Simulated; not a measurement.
# The first electron to leave Cd⁴⁺

Cd⁴⁺ stands in [Kr] 4d8. From which sub-shell is an electron easiest to take? Each removal is a run of its own. The parent's configuration is the lowest that an earlier search found at this level.

The numbers are computed with a radial shooting solver on a logarithmic mesh, Libxc functionals (scalar-relativistic Kohn-Sham, r2SCAN, spin-polarised, spherical densities, finite nucleus; open shells are filled with parallel spins first), except any that are marked as measured or tabulated.

2 further runs of the same task are left out: 2 set aside as unsound or not needed.

### 1 What is computed

* element: cadmium (Z = 48)
* charge: +4
* electrons: 44
* configuration: [Kr] 4d8
* nuclear rms radius: 4.6087 fm

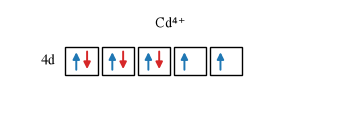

The shells outside the core, filled by Hund's rule for the drawing.

In the logs a row gives level, spin channel, occupation and eigenvalue; Etot, Ekin, Encl (electron-nucleus), Eh (Hartree) and Exc are energies, all in hartree; err is the last residual, it the number of iterations.

### 2 The parent, Cd⁴⁺

From an earlier run at this level the parent has E = -5590.983258 hartree and these outer levels (eV):

```
  level  occupation  energy (eV)
  3d up           5      -452.60
3d down           5      -452.08
  4s up           1      -163.54
4s down           1      -161.25
  4p up           3      -123.15
4p down           3      -120.80
  4d up           5      -63.926
4d down           3      -61.626
```

### 3 Remove 4d: [Kr] 4d7

Settings of this run:

```text
Z 48
configuration [Kr] 4d7
relativity scalar-relativistic
functional r2scan,r2scan
spin polarised
nucleus finite rms 4.6087 fm
c 137.035999084
```

What it wrote:

```text
1s      1   1.0000        -979.45465171
2s      1   1.0000        -148.36411559
2p      1   3.0000        -133.30509041
3s      1   1.0000         -30.13341898
3p      1   3.0000         -25.15853822
3d      1   5.0000         -17.39898959
4s      1   1.0000          -6.74038453
4p      1   3.0000          -5.24266130
4d      1   5.0000          -3.02528143
1s      2   1.0000        -979.45504602
2s      2   1.0000        -148.32321408
2p      2   3.0000        -133.27479768
3s      2   1.0000         -30.12403706
3p      2   3.0000         -25.14456541
3d      2   5.0000         -17.36849943
4s      2   1.0000          -6.60424807
4p      2   3.0000          -5.10293714
4d      2   2.0000          -2.88749844
Etot -5588.410211103147
Ekin 5815.648505668003
Encl -13393.837900487415
Eh 2142.2185208539004
Exc -152.4393371376351
err 1.3737777037203865e-06
it 12
```

E − E(parent) = 70.016 eV.

### 4 Remove 4p: [Ar] 3d10 4s2 4p5 4d8

Settings, as their differences from step 3:

```diff
@@ -1,3 +1,3 @@
 Z 48
-configuration [Kr] 4d7
+configuration [Ar] 3d10 4s2 4p5 4d8
 relativity scalar-relativistic
```

What it wrote:

```text
1s      1   1.0000        -979.61182293
2s      1   1.0000        -148.45988923
2p      1   3.0000        -133.40885007
3s      1   1.0000         -30.22761901
3p      1   3.0000         -25.25345247
3d      1   5.0000         -17.49041803
4s      1   1.0000          -6.80270199
4p      1   3.0000          -5.29838384
4d      1   5.0000          -3.06681187
1s      2   1.0000        -979.59698639
2s      2   1.0000        -148.42789696
2p      2   3.0000        -133.37670580
3s      2   1.0000         -30.21282873
3p      2   3.0000         -25.23260418
3d      2   5.0000         -17.45665195
4s      2   1.0000          -6.64414860
4p      2   2.0000          -5.14316711
4d      2   3.0000          -2.92794782
Etot -5586.196172983012
Ekin 5813.304585336497
Encl -13386.016786652333
Eh 2138.7410520353196
Exc -152.2250237024956
err 1.0107813211205392e-06
it 12
```

E − E(parent) = 130.26 eV.

### 5 Remove 4s: [Ar] 3d10 4s1 4p6 4d8

Settings of this run:

```text
Z 48
configuration [Ar] 3d10 4s1 4p6 4d8
relativity scalar-relativistic
functional r2scan,r2scan
spin polarised
nucleus finite rms 4.6087 fm
c 137.035999084
```

What it wrote:

```text
1s      1   1.0000        -979.65064283
2s      1   1.0000        -148.50139123
2p      1   3.0000        -133.44687937
3s      1   1.0000         -30.27149634
3p      1   3.0000         -25.29669734
3d      1   5.0000         -17.53402534
4s      1   1.0000          -6.82702099
4p      1   3.0000          -5.31901185
4d      1   5.0000          -3.08105234
1s      2   1.0000        -979.63871498
2s      2   1.0000        -148.46522355
2p      2   3.0000        -133.41665719
3s      2   1.0000         -30.25295126
3p      2   3.0000         -25.27362199
3d      2   5.0000         -17.49803210
4s      2   0.0000          -6.65560405
4p      2   3.0000          -5.15690911
4d      2   3.0000          -2.94287019
Etot -5584.696878853222
Ekin 5811.52947220368
Encl -13381.42019577629
Eh 2137.3334152083007
Exc -152.13957048891191
err 9.130119416260159e-07
it 12
```

E − E(parent) = 171.06 eV.

### 6 Remove 3d: [Ar] 3d9 4s2 4p6 4d8

Settings of this run:

```text
Z 48
configuration [Ar] 3d9 4s2 4p6 4d8
relativity scalar-relativistic
functional r2scan,r2scan
spin polarised
nucleus finite rms 4.6087 fm
c 137.035999084
```

What it wrote:

```text
1s      1   1.0000        -980.72835366
2s      1   1.0000        -149.71081508
2p      1   3.0000        -134.64878264
3s      1   1.0000         -31.03362765
3p      1   3.0000         -26.06381701
3d      1   5.0000         -18.38253452
4s      1   1.0000          -6.92176115
4p      1   3.0000          -5.39455824
4d      1   5.0000          -3.12835247
1s      2   1.0000        -980.72829762
2s      2   1.0000        -149.57549597
2p      2   3.0000        -134.54846400
3s      2   1.0000         -30.91061853
3p      2   3.0000         -25.93345020
3d      2   4.0000         -18.21867098
4s      2   1.0000          -6.81580620
4p      2   3.0000          -5.28893768
4d      2   3.0000          -3.02762000
Etot -5573.585115101375
Ekin 5801.000044043361
Encl -13334.455104802448
Eh 2110.8466094957157
Exc -150.97666383800453
err 9.691338086561534e-07
it 12
```

E − E(parent) = 473.43 eV.

### 7 Ion rearranged (move 4d to 5s after a removal): [Kr] 4d6 5s1

Settings, as their differences from step 6:

```diff
@@ -1,3 +1,3 @@
 Z 48
-configuration [Ar] 3d9 4s2 4p6 4d8
+configuration [Kr] 4d6 5s1
 relativity scalar-relativistic
```

What it wrote:

```text
1s      1   1.0000        -979.73503939
2s      1   1.0000        -148.66965271
2p      1   3.0000        -133.60868791
3s      1   1.0000         -30.41945219
3p      1   3.0000         -25.44555415
3d      1   5.0000         -17.69147861
4s      1   1.0000          -7.00094019
4p      1   3.0000          -5.49105270
4d      1   5.0000          -3.24795381
5s      1   1.0000          -2.22573441
1s      2   1.0000        -979.73330186
2s      2   1.0000        -148.61173953
2p      2   3.0000        -133.56521490
3s      2   1.0000         -30.40355596
3p      2   3.0000         -25.42299769
3d      2   5.0000         -17.64595821
4s      2   1.0000          -6.80014819
4p      2   3.0000          -5.28459614
4d      2   1.0000          -3.03470482
5s      2   0.0000          -2.03479011
Etot -5587.596892656346
Ekin 5814.969511796764
Encl -13381.370218060938
Eh 2130.894810375583
Exc -152.09099676775537
err 4.646608343823461e-06
it 12
```

E − E(parent) = 92.148 eV.

### 8 Ion rearranged (move 4d to 5p after a removal): [Kr] 4d6 5p1

Settings, as their differences from step 7:

```diff
@@ -1,3 +1,3 @@
 Z 48
-configuration [Kr] 4d6 5s1
+configuration [Kr] 4d6 5p1
 relativity scalar-relativistic
```

What it wrote:

```text
1s      1   1.0000        -979.77753701
2s      1   1.0000        -148.71093176
2p      1   3.0000        -133.65041253
3s      1   1.0000         -30.46140977
3p      1   3.0000         -25.48772186
3d      1   5.0000         -17.73378904
4s      1   1.0000          -7.04148024
4p      1   3.0000          -5.53063382
4d      1   5.0000          -3.28375260
5p      1   1.0000          -1.82892650
1s      2   1.0000        -979.77527587
2s      2   1.0000        -148.65331896
2p      2   3.0000        -133.60618756
3s      2   1.0000         -30.44634346
3p      2   3.0000         -25.46564342
3d      2   5.0000         -17.68849718
4s      2   1.0000          -6.84190214
4p      2   3.0000          -5.32608179
4d      2   1.0000          -3.07485067
5p      2   0.0000          -1.67224329
Etot -5587.183940881273
Ekin 5814.503445946548
Encl -13378.782789829693
Eh 2129.115742881913
Exc -152.02033988004166
err 1.038087405308243e-06
it 12
```

E − E(parent) = 103.38 eV.

### 9 Results

```
                                          case    final configuration  Δ-SCF (eV)  −ε of the level emptied (eV)
                                     remove 4d               [Kr] 4d7      70.016                        61.626
ion rearranged (move 4d to 5s after a removal)           [Kr] 4d6 5s1      92.148                             -
ion rearranged (move 4d to 5p after a removal)           [Kr] 4d6 5p1      103.38                             -
                                     remove 4p  [Ar] 3d10 4s2 4p5 4d8      130.26                        120.80
                                     remove 4s  [Ar] 3d10 4s1 4p6 4d8      171.06                        161.25
                                     remove 3d   [Ar] 3d9 4s2 4p6 4d8      473.43                        452.08
```

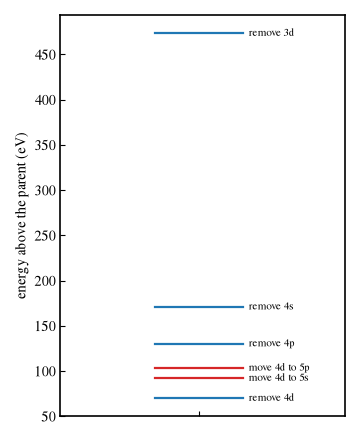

Cost of each removal (blue) and rearrangement (red).

What this shows: The 4d electron leaves first, at 70.016 eV; the next cheapest, 4p, costs 130.26 eV. 4d is also the highest occupied level of the parent. NIST lists 68 eV (theoretical), between the same two configurations. Open shells are spherical and high-spin; term and fine-structure splittings are not resolved.

Run times: 7 timed runs behind this took 0.24 to 0.28 s of wall time each (median 0.25 s), on one thread (processor not recorded).
